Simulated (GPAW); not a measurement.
# Se K-edge XANES of Cs2Se (R-3m), part 2 of 3

What does one-electron theory with a core hole give for the Se K edge of Cs2Se (R-3m)?

GPAW 26.7.0; X-ray absorption from dipole matrix elements to empty bands, plane-wave PAW LDA.

So far. Step 2 (Ground state of the crystal): The mesh shows a gap of 1.59 eV, so the hole is first treated in a charged cell, without the excited electron. Step 3 (Spectrum without a core hole, Se atom 3): Main maxima below 30 eV (height): 6.2 eV (1.67), 14.0 eV (1.06), 17.8 eV (0.99), 22.2 eV (0.93) and 28.4 eV (1.09). A K edge sees empty p states on the absorber.

## Step 5: Spectrum with FCH, Se atom 3

The holes are 6.0 Å apart. In GPAW the data set carries the hole's charge, so charge=0 means a charged cell and charge=-1 a neutral one. The excited electron is left out and a uniform background balances the charge. After the field has converged, empty bands are computed with the density fixed and the dipole matrix elements are summed.

Contents of xas.py:

```python
import numpy as np
from ase import Atoms
from ase.parallel import parprint, paropen
from gpaw import GPAW, PW, FermiDirac, Mixer, MixerDif, setup_paths
from gpaw.test import gen
setup_paths.insert(0, '.')
gen('Se', name='fch1s', xcname='LDA', corehole=(1, 0, 1), write_xml=True)
from gpaw.mpi import world
world.barrier()

atoms = Atoms('Cs2Se',
    cell=[[0, -3.451338, 4.8714017],
     [2.98894639, 1.725669, 4.8714017],
     [-2.98894639, 1.725669, 4.8714017]],
    scaled_positions=[[0.25055012, 0.25055012, 0.25055012],
     [0.74944988, 0.74944988, 0.74944988],
     [0, 0, 0]],
    pbc=True)
atoms.calc = calc = GPAW(legacy_gpaw=True, mode=PW(430, force_complex_dtype=True), xc='LDA', setups={2: 'fch1s'},
    kpts={'size': (4, 4, 4), 'gamma': True}, occupations=FermiDirac(0.02),
    charge=0, mixer=Mixer(0.1, 5, 50), maxiter=150,
    convergence={'density': 0.0001, 'eigenstates': 1e-6}, txt='scf.txt')
energy = atoms.get_potential_energy() + calc.get_reference_energy()
ef = calc.get_fermi_level()
out = dict(energy=energy, fermi=ef, forces=atoms.get_forces().tolist())
parprint(f'all-electron energy {energy:.4f} eV, Fermi level {ef:.4f} eV')
ev = np.array([[calc.get_eigenvalues(k, s) for k in range(len(calc.get_ibz_k_points()))] for s in range(calc.get_number_of_spins())])
out['homo'], out['lumo'], out['counts'] = ev[ev < ef].max(), ev[ev > ef].min(), sorted(set((ev < ef).sum((0, 2)).tolist()))
out['filled'] = (ev[:, 0] < ef).sum(1).tolist()

from ase.units import Ha
from gpaw.xas import dipole_matrix_elements
nb = int(calc.get_number_of_electrons() / 2) + 93
top, nb = nb, nb + 8 + nb // 12
nscf = calc.fixed_density(kpts={'size': (4, 4, 4), 'gamma': True}, nbands=nb,
    convergence={'bands': top, 'eigenstates': 5e-3}, maxiter=60, txt='nscf.txt')
cell = atoms.cell.array
ops = [cell.T @ U.T @ np.linalg.inv(cell.T) for U in nscf.wfs.kd.symmetry.op_scc]
filled = [12]  # bands filled in the ground state, by spin
E = np.arange(-6, 34, 0.1)
fwhm = np.interp(E, [4, 25], [2.33, 3.5])
Y, X, zero, highest = 0, 0, 1e9, 1e9
for spin in range(nscf.get_number_of_spins()):
    wfs = nscf.wfs
    mine = wfs.bd.get_slice()  # this rank's bands
    A = dipole_matrix_elements(wfs.setups[2])
    eps = np.zeros((wfs.kd.nibzkpts, nb))
    d = np.zeros((3, A.shape[1], wfs.kd.nibzkpts, nb), complex)
    for kpt in wfs.kpt_u:
        if kpt.s == spin and 2 in kpt.P_ani:
            eps[kpt.k, mine] = kpt.eps_n * Ha
            d[:, :, kpt.k, mine] = (kpt.weight * wfs.nspins / 2) ** 0.5 * np.inner(A, kpt.P_ani[2])
    world.sum(eps)
    world.sum(d)
    T = np.einsum('amkn,bmkn->abkn', d, d.conj()).real
    T = sum(np.einsum('ai,ijkn,bj->abkn', R, T, R) for R in ops) / len(ops)
    empty = np.ones_like(eps, bool) & (np.arange(nb) >= filled[spin])
    zero, highest = min(zero, eps[empty].min()), min(highest, eps[:, top - 1].min())
    lines = [(eps, T, empty)] if spin == 0 else lines + [(eps, T, empty)]
for eps, T, empty in lines:
    f = np.einsum('aakn->akn', T).reshape(3, -1)
    x = eps.ravel() - zero
    w = np.interp(x, E, fwhm) / 2.35482
    g = np.exp(-0.5 * ((E[:, None] - x) / w) ** 2) / (w * (2 * np.pi) ** 0.5)
    Y = Y + (f * empty.ravel()) @ g.T
    X = X + (f * ~empty.ravel()) @ g.T
out.update(E=E.round(2).tolist(), xas=Y.tolist(), xes=X.tolist(), zero=zero, valid=highest - zero, nk=len(eps), nb=nb)
for i in range(0, len(E), 10):
    parprint(f'{E[i]:7.2f}', *(f'{v:10.3e}' for v in Y[:, i]))
import json
with paropen('out.json', 'w') as f:
    json.dump(out, f)
```

Launch:

```bash
OMP_NUM_THREADS=1 mpirun -n 4 gpaw python xas.py
```

Numbers of over 12 decimals in the logs are rounded to 6 here.

The program printed:

```text
Input parameters:
  convergence: {density: 0.0001,
                eigenstates: 1e-06}
  kpts: {gamma: True,
         size: (4, 4, 4)}
  maxiter: 150
  mixer: {backend: pulay,
          beta: 0.1,
          method: separate,
          nmaxold: 5,
          weight: 50}
  mode: {ecut: 430.0,
         force_complex_dtype: True,
         name: pw}
  occupations: {fixmagmom: False,
                name: fermi-dirac,
                width: 0.02}
  setups: {2: fch1s}

Initialize ...

[... PAW data sets ...]

Reference energy: -476604.521621  # eV

Spin-paired calculation

[... convergence settings ...]
Symmetries present (total): 4
  [... symmetry matrices ...]

64 k-points: 4 x 4 x 4 Monkhorst-Pack grid + [1/8,1/8,1/8]
24 k-points in the irreducible part of the Brillouin zone
       k-points in crystal coordinates                weights
   0:     0.00000000    0.00000000    0.00000000          1/64
   1:     0.00000000    0.25000000   -0.25000000          2/64
   2:     0.00000000    0.25000000    0.00000000          4/64
   3:     0.00000000    0.25000000    0.25000000          2/64
   4:     0.00000000    0.50000000    0.00000000          2/64
   5:     0.00000000    0.50000000    0.25000000          4/64
   6:     0.00000000    0.50000000    0.50000000          1/64
   7:     0.25000000   -0.25000000   -0.25000000          2/64
   8:     0.25000000    0.00000000   -0.25000000          4/64
   9:     0.25000000    0.00000000    0.00000000          2/64
          ...
  23:     0.50000000    0.50000000    0.50000000          1/64

Wave functions: Plane wave expansion
  Cutoff energy: 430.000 eV
  Number of coefficients (min, max): 3026, 3101
  Pulay-stress correction: 0.000000 eV/Ang^3 (de/decut=0.000000)
  Using FFTW library
  Wavefunction extrapolation:
    Improved wavefunction reuse through dual PAW basis

Occupation numbers: Fermi-Dirac:
  width: 0.0200  # eV

Eigensolver
   Davidson(niter=2)

Densities:
  Coarse grid: 30*30*30 grid
  Fine grid: 60*60*60 grid
  Total Charge: 1.000000

Density mixing:
  Method: separate
  Backend: pulay
  Linear mixing parameter: 0.1
  old densities: 5
  Width of damping distribution: 1.1
  Damping of long wavelength oscillations: 50

[... Hamiltonian set-up ...]
Number of atoms: 3
Number of atomic orbitals: 14
Number of bands in calculation: 14
Number of valence electrons: 24
Bands to converge: occupied

... initialized

Initializing position-dependent things.

Density initialized from atomic densities
Creating initial wave functions:
  14 bands from LCAO basis set

       Cs

       Cs

       Se

Atomic positions and initial magnetic moments

Positions:
   0 Cs    -0.000000   -0.000000    3.661591    ( 0.0000,  0.0000,  0.0000)
   1 Cs     0.000000   -0.000000   10.952614    ( 0.0000,  0.0000,  0.0000)
   2 Se     0.000000    0.000000    0.000000    ( 0.0000,  0.0000,  0.0000)

Unit cell:
           periodic     x           y           z      points  spacing
  1. axis:    yes    0.000000   -3.451338    4.871402    30     0.1627
  2. axis:    yes    2.988946    1.725669    4.871402    30     0.1627
  3. axis:    yes   -2.988946    1.725669    4.871402    30     0.1627

  Lengths:   5.970116   5.970116   5.970116
  Angles:   60.086196  60.086196  60.086196

Effective grid spacing dv^(1/3) = 0.1774

iter:   1   -33.014630
iter:   2   -30.508768   -1.89  -0.78
iter:   3   -25.677606   -0.64  -0.85
iter:   4   -26.164242   -1.64  -1.23
iter:   5   -25.469074   -1.48  -1.23
iter:   6   -25.483964   -2.44  -1.99
iter:   7   -25.480257   -2.62  -1.87
iter:   8   -25.469668   -3.27  -2.20
iter:   9   -25.469755c  -4.39  -2.70
iter:  10   -25.470492c  -4.27  -2.69
iter:  11   -25.469921c  -4.64  -2.75
iter:  12   -25.469845c  -4.81  -3.07
iter:  13   -25.469826c  -5.65  -3.36
iter:  14   -25.469827c  -6.43c -3.86
iter:  15   -25.469826c  -6.69c -3.85
iter:  16   -25.469826c  -7.44c -4.06c

Converged after 16 iterations.

Dipole moment: (0.000000, 0.000000, -0.000000) |e|*Ang

Energy contributions relative to reference atoms: (reference = -476604.521621)

Kinetic:         -1.493156
Potential:      -12.271496
External:        +0.000000
XC:             -11.521076
Entropy (-ST):   -0.000000
Local:           -0.184099
SIC:             +0.000000
--------------------------
Free energy:    -25.469826
Extrapolated:   -25.469826

Showing only first 2 kpts
 Kpt  Band  Eigenvalues  Occupancy
  0    10      0.74647    2.00000
  0    11      0.74747    2.00000
  0    12      4.74773    0.00000
  0    13      8.01265    0.00000

  1    10      0.90149    2.00000
  1    11      0.91094    2.00000
  1    12      6.10311    0.00000
[...]
Fermi level: 1.62926

Gap: 3.685 eV
Transition (v -> c):
  (s=0, k=21, n=11, [0.50, 0.50, 0.00]) -> (s=0, k=0, n=12, [0.00, 0.00, 0.00])
Direct/indirect transitions are different
Direct gap: 4.000 eV
Transition at: (s=0, k=0, n=11, [0.00, 0.00, 0.00])

Forces in eV/Ang:
  0 Cs    0.00000    0.00000   -0.00787
  1 Cs    0.00000   -0.00000    0.00787
  2 Se    0.00000    0.00000    0.00000
Scalar-relativistic atomic LDA calculation for Se (Selenium, Z=34)
Core hole in 1s state (1s occupation: 1.0)
600 radial gridpoints.
|------------------------------------------------|
|------------------------------------------------|
[... the atom generator's iteration count ...]

Energy contributions:
-------------------------
Kinetic:    +1992.176532
XC:           -74.936171
Potential:  -3877.301897
-------------------------
Total:      -1960.061536

state      eigenvalue         ekin         rmax
-----------------------------------------------
1s^1.0 :  -473.814066   594.491378        0.029
2s^2.0 :   -62.777713   119.273514        0.162
2p^6.0 :   -56.419235   117.661311        0.128
3s^2.0 :    -8.945456    28.579454        0.490
3p^6.0 :    -6.765340    26.386029        0.482
3d^10.0:    -2.900021    21.587394        0.429
4s^2.0 :    -1.105925     4.504829        1.414
4p^4.0 :    -0.649487     3.202895        1.619
-----------------------------------------------
(units: Bohr and Hartree)

Generating PAW setup
Kinetic energy of the core from tauc = 1992.701230
Cutoffs:
rc(s)=1.600
rc(p)=1.900
rc(d)=1.600
rc(vbar)=1.440
rc(comp)=1.600
rc(nct)=1.900

Kinetic energy of the core states: 1970.355293
Charge: 1.0
Core electrons: 27.0
Valence electrons: 6.0
Pseudo-core charge: 0.688517
Shape function alpha=3.906
Pseudo-electron charge 7.123653
state    eigenvalue         norm
--------------------------------
4s(2) :    -1.105925     1.147115
*s    :    -0.105925
4p(4) :    -0.649487     1.035227
*p    :     0.350513
*d    :     0.000000
--------------------------------

Diagonalizing with gridspacing h=0.050

state   all-electron     PAW
-------------------------------
4s:      -1.105925    -1.106630
4p:      -0.649487    -0.650084
*d:                   -0.134651
*f:                   -0.017877
-------------------------------
all-electron energy -476629.9914 eV, Fermi level 1.6293 eV
[...]
31.00  8.880e-08  8.880e-08  8.877e-08
  32.00  8.661e-08  8.661e-08  8.642e-08
  33.00  8.713e-08  8.713e-08  8.679e-08
```

Wall time 22 s (4 MPI ranks of Intel Xeon Platinum 8559C (Emerald Rapids), shared host); peak memory 0.28 GiB; 89 s of CPU time.

The Se K spectrum, Se atom 3, full core hole (charged cell) (energy from the lowest empty level; intensity scaled to a mean of 1 over the first 20 eV):

```
E (eV)  intensity
  -2.0       0.00
  -0.5       0.06
   1.0       0.39
   2.5       0.91
   4.0       1.33
   5.5       1.66
   7.0       1.17
   8.5       0.83
  10.0       0.84
  11.5       0.88
  13.0       1.10
  14.5       1.06
  16.0       0.97
  17.5       1.02
  19.0       0.93
  20.5       0.95
  22.0       1.03
  23.5       0.95
  25.0       0.98
  26.5       1.14
  28.0       1.20
  29.5       1.16
  31.0       1.06
```

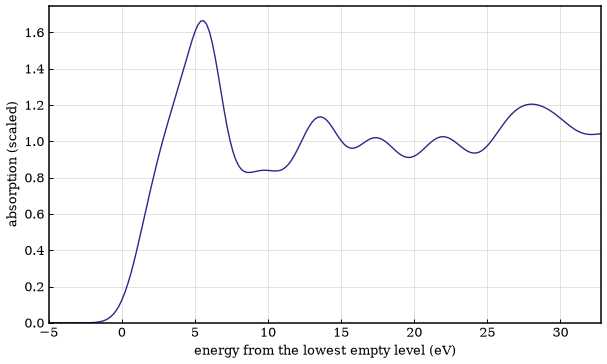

The Se K edge, Se atom 3, full core hole (charged cell): main maxima at 5.6, 13.6 and 28.0 eV.

Main maxima below 30 eV (height): 5.6 eV (1.66), 13.6 eV (1.13), 17.4 eV (1.02), 22.0 eV (1.03) and 28.0 eV (1.20). 

## Step 6: Excitation energy, Se atom 3

With the excited electron kept in the cell the system stays neutral, and the energy difference is an excitation energy by itself. In a small cell that electron takes up a good share of the lowest empty band, or all of one, which shifts the value from the true onset.

Changed against the first core-hole run: core hole to XCH, with the smearing that suits a partly filled band.

Contents of scf.py:

```python
import numpy as np
from ase import Atoms
from ase.parallel import parprint, paropen
from gpaw import GPAW, PW, FermiDirac, Mixer, MixerDif, setup_paths
from gpaw.test import gen
setup_paths.insert(0, '.')
gen('Se', name='fch1s', xcname='LDA', corehole=(1, 0, 1), write_xml=True)
from gpaw.mpi import world
world.barrier()

atoms = Atoms('Cs2Se',
    cell=[[0, -3.451338, 4.8714017],
     [2.98894639, 1.725669, 4.8714017],
     [-2.98894639, 1.725669, 4.8714017]],
    scaled_positions=[[0.25055012, 0.25055012, 0.25055012],
     [0.74944988, 0.74944988, 0.74944988],
     [0, 0, 0]],
    pbc=True)
atoms.calc = calc = GPAW(legacy_gpaw=True, mode=PW(430, force_complex_dtype=True), xc='LDA', setups={2: 'fch1s'},
    kpts={'size': (4, 4, 4), 'gamma': True}, occupations=FermiDirac(0.04),
    charge=-1, mixer=Mixer(0.1, 5, 50), maxiter=150,
    convergence={'density': 0.0001, 'eigenstates': 1e-6}, txt='scf.txt')
energy = atoms.get_potential_energy() + calc.get_reference_energy()
ef = calc.get_fermi_level()
out = dict(energy=energy, fermi=ef, forces=atoms.get_forces().tolist())
parprint(f'all-electron energy {energy:.4f} eV, Fermi level {ef:.4f} eV')
ev = np.array([[calc.get_eigenvalues(k, s) for k in range(len(calc.get_ibz_k_points()))] for s in range(calc.get_number_of_spins())])
out['homo'], out['lumo'], out['counts'] = ev[ev < ef].max(), ev[ev > ef].min(), sorted(set((ev < ef).sum((0, 2)).tolist()))
out['filled'] = (ev[:, 0] < ef).sum(1).tolist()
import json
with paropen('out.json', 'w') as f:
    json.dump(out, f)
```

Launch:

```bash
OMP_NUM_THREADS=1 mpirun -n 4 gpaw python scf.py
```

The program printed:

```text
Input parameters:
  charge: -1
  convergence: {density: 0.0001,
                eigenstates: 1e-06}
  kpts: {gamma: True,
         size: (4, 4, 4)}
  maxiter: 150
  mixer: {backend: pulay,
          beta: 0.1,
          method: separate,
          nmaxold: 5,
          weight: 50}
  mode: {ecut: 430.0,
         force_complex_dtype: True,
         name: pw}
  occupations: {fixmagmom: False,
[...]
4s(2) :    -1.105925     1.147115
*s    :    -0.105925
4p(4) :    -0.649487     1.035227
*p    :     0.350513
*d    :     0.000000
--------------------------------

Diagonalizing with gridspacing h=0.050

state   all-electron     PAW
-------------------------------
4s:      -1.105925    -1.106630
4p:      -0.649487    -0.650084
*d:                   -0.134651
*f:                   -0.017877
-------------------------------
all-electron energy -476624.5339 eV, Fermi level 5.4564 eV
[key lines of the parts left out:]
Converged after 16 iterations.
Dipole moment: (0.000000, 0.000000, -0.000000) |e|*Ang
Free energy:    -20.026597
Fermi level: 5.45636
```

Wall time 7 s (4 MPI ranks); peak memory 0.19 GiB; 27 s of CPU time.

## Step 7: Spectrum with HCH, Se atom 3

The holes are 6.0 Å apart. The data set carries half a charge, which charge=0 leaves uncompensated but for the background. Half a hole is Slater's transition state, a compromise that weakens the attraction. After the field has converged, empty bands are computed with the density fixed and the dipole matrix elements are summed.

Changed against the first core-hole run: core hole from full to half.

xas.py, as its differences from that of step 5:

```diff
@@ -6,3 +6,3 @@
 setup_paths.insert(0, '.')
-gen('Se', name='fch1s', xcname='LDA', corehole=(1, 0, 1), write_xml=True)
+gen('Se', name='hch1s', xcname='LDA', corehole=(1, 0, 0.5), write_xml=True)
 from gpaw.mpi import world
@@ -18,3 +18,3 @@
     pbc=True)
-atoms.calc = calc = GPAW(legacy_gpaw=True, mode=PW(430, force_complex_dtype=True), xc='LDA', setups={2: 'fch1s'},
+atoms.calc = calc = GPAW(legacy_gpaw=True, mode=PW(430, force_complex_dtype=True), xc='LDA', setups={2: 'hch1s'},
     kpts={'size': (4, 4, 4), 'gamma': True}, occupations=FermiDirac(0.02),
```

Launch:

```bash
OMP_NUM_THREADS=1 mpirun -n 4 gpaw python xas.py
```

The program printed:

```text
Input parameters:
  convergence: {density: 0.0001,
                eigenstates: 1e-06}
  kpts: {gamma: True,
         size: (4, 4, 4)}
  maxiter: 150
  mixer: {backend: pulay,
          beta: 0.1,
          method: separate,
          nmaxold: 5,
          weight: 50}
  mode: {ecut: 430.0,
         force_complex_dtype: True,
         name: pw}
  occupations: {fixmagmom: False,
                name: fermi-dirac,
[...]
*p    :     0.565713
*d    :     0.000000
--------------------------------

Diagonalizing with gridspacing h=0.050

state   all-electron     PAW
-------------------------------
4s:      -0.862004    -0.862635
4p:      -0.434287    -0.434773
*d:                   -0.025418
*f:                    0.030211
-------------------------------
all-electron energy -483013.5602 eV, Fermi level 2.6467 eV
[...]
32.00  9.166e-08  9.166e-08  9.146e-08
  33.00  9.206e-08  9.207e-08  9.173e-08
[key lines of the parts left out:]
Converged after 20 iterations.
Dipole moment: (0.000000, 0.000000, -0.000000) |e|*Ang
Free energy:    -16.163443
Fermi level: 2.64669
```

Run time: 23 s. Hardware: 4 MPI ranks; peak memory 0.28 GiB.

```
E (eV)  first run  this run
  -2.0       0.00      0.00
  -1.0       0.02      0.02
   0.0       0.12      0.13
   1.0       0.39      0.40
   2.0       0.75      0.74
   3.0       1.06      1.04
   4.0       1.33      1.27
   5.0       1.60      1.53
   6.0       1.60      1.67
   7.0       1.17      1.35
   8.0       0.86      0.99
   9.0       0.83      0.88
  10.0       0.84      0.85
  11.0       0.85      0.82
  12.0       0.95      0.89
  13.0       1.10      1.04
  14.0       1.12      1.09
  15.0       1.00      1.00
  16.0       0.97      0.94
  17.0       1.01      0.99
  18.0       1.00      0.99
  19.0       0.93      0.91
  20.0       0.92      0.87
  21.0       0.98      0.92
  22.0       1.03      0.97
  23.0       0.98      0.94
  24.0       0.94      0.88
  25.0       0.98      0.90
  26.0       1.08      1.00
  27.0       1.17      1.10
  28.0       1.20      1.14
  29.0       1.18      1.13
  30.0       1.13      1.09
  31.0       1.06      1.04
  32.0       1.04      1.01
```

The scaled spectrum changes by 6 % r.m.s. The highest intensity below 24 eV goes from 5.6 eV (1.66) to 5.8 eV (1.67).

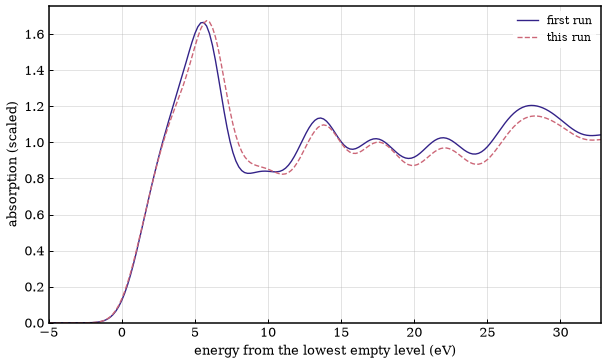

The effect of the change (core hole from full to half).

(Continued in part 3 of 3.)

[Banner, clock and machine lines of the logs are left out without a mark of their own.]

[Logs are printed without paths, hosts, clocks, repeated set-up lines and the standing remarks that a program may print on its own settings, such as how far it seeks lower states.]

[Hosts, paths, dates, database ids (printed as entryN), source tags and the programs' standing remarks are cut or masked in the printed files.]

[Lists of maxima count a maximum above −3 eV only where it reaches 4 % of the highest in the window and stands out from its surroundings by 2 % of it (1.5 % where it reaches 55 %); shoulders and weaker maxima are passed over, and of the rest the first, up to two pre-edge ones and the few strongest are named.]
